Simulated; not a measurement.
# Se_Zn in ZnSe (F-43m), charge −2, part 2 of 2

One charge state (−2) of a antisite in ZnSe (F-43m), run in a cell of 54 host atoms with 1 Zn taken out and 1 Se put in.

Plane-wave PAW DFT, r2SCAN and PBEsol; relaxation and single points of a defect supercell at fixed charge in a uniform background.

So far. Step 2 (Relaxing the atoms, r2SCAN): Among the bonds that opened: Se18–Se35 2.45 to 3.46 Å; Se36–Se35 2.45 to 3.41 Å.

## (3) Levels and charges at this geometry

Level of this step: plane-wave PAW DFT, r2SCAN; single point of a charged defect supercell on the structure relaxed with r2SCAN; PAW set soft_1.

Defect states can disperse in a cell of this size, so the energy is taken again at a 2×2×2 shifted mesh, on the relaxed structure. This run also reports how far each state near the gap is spread.

The sampling is now a 2×2×2 shifted mesh.

Input file qm2.point/input.yaml:

```yaml
crystal:
  checkpoint: "../qm2.relax.run"
  host: checkpoint
total_charge: -2
basis:
  ecutwfc: 500
  xc_grid: 2
hamiltonian:
  xc: r2scan
  pseudopotentials: { kind: paw, paw: { folder: soft_1 } }
kpoints:
  mp_grid: { grid: [2, 2, 2], shift: [0.5, 0.5, 0.5] }
scf:
  occupations: { method: fermi_dirac, width: 0.01 }
  max_iter: 80
output:
  forces: true
  eigenvalues: true
  charged_corrections:
    epsilon: 7.48
    static_epsilon: 10.54
    defect_position: [0.333333, 0.666667, 0.666667]
  eigenstates: { localisation: true }
  populations: true
  band_densities: [{ bands: [v1, v1] }, { bands: [c1, c1] }]
  write_density: true
  write_potential: true
  volumetric_format: npy
  elf: true
checkpoint:
  read: "../qm2.relax.run"
  write: "../qm2.point.run"
  compress: false
  write_wavefunctions: false
  write_every: 100000
```

Command:

```sh
> dft run input.yaml --threads 32 --pin off --max-ram 56524MiB --backend cuda --events-out ev --progress --plain --runs-dir out --max-vram 78GiB
```

What it wrote:

```text
crystal.checkpoint: the structure is that of <dir>, a `relax` run, at its step 16: its result, under r2scan at a charge of -2 e; 54 atoms read, 0 with a starting moment; crystal.structure_sha256 for t [...]
[...]
Crystal: 54 atoms, lattice volume = 1227.092 Å³
Basis set: ecut = 500 eV, 30923 PW (Γ), exchange–correlation on 180×180×180 points (8 copies of the dense FFT grid, shifted against one another)
Bands: 458, of which v1, the nominal top of the filled ones, is band 381 counted from 1 (380 counted from 0)
[...]
SCF iter   2: F=—  HF=-239882.667170 eV  |F-HF|=—  |Δ(HF+E_count)|=   7.10e-3  Δρ=1.29e-3  dr2=2.44e-2  dr2_τ=1.88e-4  ethr=1.04e-5  ⟨swp⟩=3.2  Hψ=2510  notcnv=0
[...]
SCF iter   7: F=—  HF=-239882.665920 eV  |F-HF|=—  |Δ(HF+E_count)|=   4.58e-6  Δρ=1.05e-5  dr2=1.07e-6  dr2_τ=1.80e-8  ethr=1.29e-9  ⟨swp⟩=2.0  Hψ=3356  notcnv=0
SCF iter   8: F=—  HF=-239882.665920 eV  |F-HF|=—  |Δ(HF+E_count)|=   2.13e-7  Δρ=3.12e-6  dr2=1.30e-7  dr2_τ=5.02e-9  ethr=1.41e-10  ⟨swp⟩=2.0  Hψ=3356  notcnv=0
[...]
SCF 1 converged in 9 iterations: F = -239882.665920 eV  dr2 = 2.60e-8
[...]
SCF converged after 9 iterations
[...]
--- Löwdin populations: 54 sites ---
[...]
spilling = 0.006720 (of n_electrons = 762.000000)
--- Band densities, each state counted as filled ---
[...]
```

The job ended after 5.9 s (1 × NVIDIA GB200 with 32 threads of Arm Neoverse V2, shared host; peak memory 2.6 GiB; 53 s of CPU time).

Under r2SCAN at a 2×2×2 shifted mesh the largest force component on this structure is 0.44 eV/Å, so it isn't at rest in these settings.

From eigenstates.tsv, first k-point; energies on the run's zero. The participation number counts the atoms that a state is spread over, of 54; bands count from 0.

```tsv
spin	band	energy (eV)	occupation	participation	largest share on	share
both	375	5.897	2.00	22.5	Se36	0.13
both	376	6.005	2.00	25.2	Se36	0.12
both	377	6.180	2.00	37.4	Se36	0.06
both	378	6.369	2.00	16.1	Se18	0.14
both	379	6.574	2.00	5.9	Se35	0.34
both	380	6.875	2.00	5.7	Se35	0.36
both	381	8.707	0.00	50.0	Zn43	0.03
both	382	9.384	0.00	42.9	Zn43	0.04
both	383	9.593	0.00	31.8	Zn37	0.09
both	384	9.701	0.00	37.6	Zn21	0.05
both	385	9.764	0.00	41.6	Zn47	0.06
```

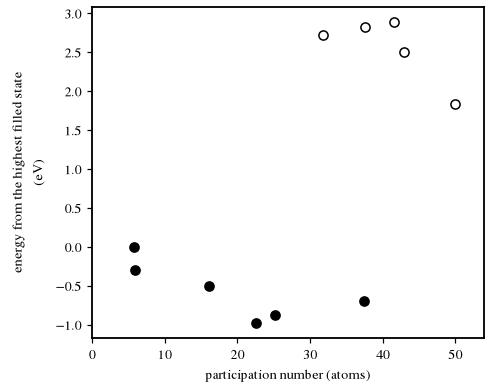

States next to the filling edge at the first k-point: energy against spread. Filled marks are occupied, open marks empty.

Under r2SCAN at the first k-point of a 2×2×2 shifted mesh, the highest filled state is spread over 6 of 54 atoms, and the lowest empty one, 1.83 eV above it, is spread over 50 of 54 atoms.

## (4) Single point, PBEsol

PBEsol on the same structure is run to see how far the result rests on the functional, though not on the errors that semilocal functionals share.

Input file qm2.pbesol/input.yaml:

```yaml
crystal:
  checkpoint: "../qm2.relax.run"
  host: checkpoint
total_charge: -2
basis:
  ecutwfc: 420
  xc_grid: 2
hamiltonian:
  xc: pbesol
  pseudopotentials: { kind: paw, paw: { folder: soft_1 }, xc_functional: pbe }
kpoints:
  mp_grid: { grid: [2, 2, 2], shift: [0.5, 0.5, 0.5] }
scf:
  occupations: { method: fermi_dirac, width: 0.01 }
  max_iter: 80
output:
  forces: true
  eigenvalues: true
  charged_corrections:
    epsilon: 7.48
    static_epsilon: 10.54
    defect_position: [0.333333, 0.666667, 0.666667]
checkpoint:
  write: "../qm2.pbesol.run"
  compress: false
  write_wavefunctions: false
  write_every: 100000
```

What it wrote:

```text
[...]
Crystal: 54 atoms, lattice volume = 1227.092 Å³
Basis set: ecut = 420 eV, 23973 PW (Γ), exchange–correlation on 162×162×162 points (8 copies of the dense FFT grid, shifted against one another)
Bands: 458, of which v1, the nominal top of the filled ones, is band 381 counted from 1 (380 counted from 0)
[...]
SCF iter   2: F=—  HF=-237201.453812 eV  |F-HF|=—  |Δ(HF+E_count)|=    8.13e0  Δρ=1.95e-2  dr2=3.54e0  ethr=3.10e-3  ⟨swp⟩=2.5  Hψ=2986  notcnv=0  defer=286
[...]
automatic band count: iteration 3 solves 441 bands in place of 458: the levels show a gap, and the empty bands left out lie too high to hold charge; the band table lists the bands solved (type scf.n_e [...]
[...]
SCF iter   8: F=—  HF=-237199.651163 eV  |F-HF|=—  |Δ(HF+E_count)|=   1.64e-3  Δρ=2.09e-4  dr2=3.38e-4  ethr=1.07e-7  ⟨swp⟩=2.0  Hψ=2590  notcnv=0  defer=218
[...]
SCF iter  11: F=—  HF=-237199.652195 eV  |F-HF|=—  |Δ(HF+E_count)|=   1.93e-6  Δρ=7.25e-6  dr2=5.07e-7  ethr=5.18e-10  ⟨swp⟩=3.0  Hψ=2695  notcnv=0  defer=218
[...]
SCF 1 converged in 13 iterations: F = -237199.652196 eV  dr2 = 4.25e-8
[...]
SCF converged after 13 iterations
[...]
```

It took 3.8 s on 1 × NVIDIA GB200 with 32 threads; peak memory 1.4 GiB.

Under PBEsol at a 2×2×2 shifted mesh the largest force component on this structure is 0.30 eV/Å, so it isn't at rest in these settings. Filled and empty levels lie 1.08 eV apart.

From the caveats of place-levels on the r2SCAN run of this state at a 2×2×2 shifted mesh, each cut to its opening words:

- charge −2: it parts from the run at its places by a charge that spreads by about 2.5 Å along one vector (1.7 Å or more is wide), by its potential at epsilon 7.48, taken [...]
- charge −2: its alignment with the host at atomic sites is doubtful: the mean over the far sites moves by +0.1529 eV from their farther parts to their nearer, more than [...]

## (5) Outcome

```
charge                                                                 : −2
total moment                                                           : none, the run has no spin polarisation
energy gained in the first finished relaxation of this state as set up : 5.78 eV, from the randomly displaced start
largest displacement from the ideal sites (r2SCAN)                     : 1.57 Å
neighbours of Se35 (r2SCAN)                                            : Se 2.52, Zn 2.52, Zn 2.54, Se 2.71, Se 3.41, Se 3.46 Å
move of Se35 off its site                                              : 1.57 Å
highest filled state at the first k-point                              : spread over 6 of 54 atoms
lowest empty state at the first k-point                                : 1.83 eV above it, spread over 50 of 54 atoms
```

In words: At charge −2 the cell relaxes by 5.78 eV from its start (a figure that depends in part on that start) in its first finished relaxation; after the last one (r2SCAN) atoms stand up to 1.57 Å from the ideal sites; at the first k-point the highest filled state is spread over 6 of 54 atoms and the lowest empty one lies 1.83 eV above it. place-levels (r2SCAN) holds charge −2 at 0 μB, and puts (−1/−2) at 1.57 eV above the valence top, with a gap of 1.86 eV. The energy fell by 5.779 eV from the randomly displaced start; against the sites as typed, Se35 ends farthest off, by 1.57 Å, once the mean shift is taken out. Se35 ends 1.57 Å from where it was put, so the defect's name tells the start alone. Under r2SCAN at a 2×2×2 shifted mesh the largest force component on this structure is 0.44 eV/Å, so it isn't at rest in these settings. Against a neutral run at the same places, place-levels reads the difference in charge as wide (2.46 Å where it is widest against the cell, wide from 1.70 Å); the carrier so read can be that of either run. Keep in mind: r2SCAN makes the gap too small and tends to spread out bound carriers; force components of up to 0.44 eV/Å remain in a run at the final settings.

[Logs are printed without paths, hosts, clocks, repeated set-up lines and the standing remarks that a program may print on its own settings, such as how far it seeks lower states.]

[Hosts, paths, dates, database ids (printed as entryN), source tags and the programs' standing remarks are cut or masked in the printed files.]

[A defect's name tells the site on which it was built; relaxed atoms can leave that site.]

[For some hosts the program warned that the k-mesh of the response run may be too coarse for force constants and the static dielectric constant; such warnings are not shown here.]
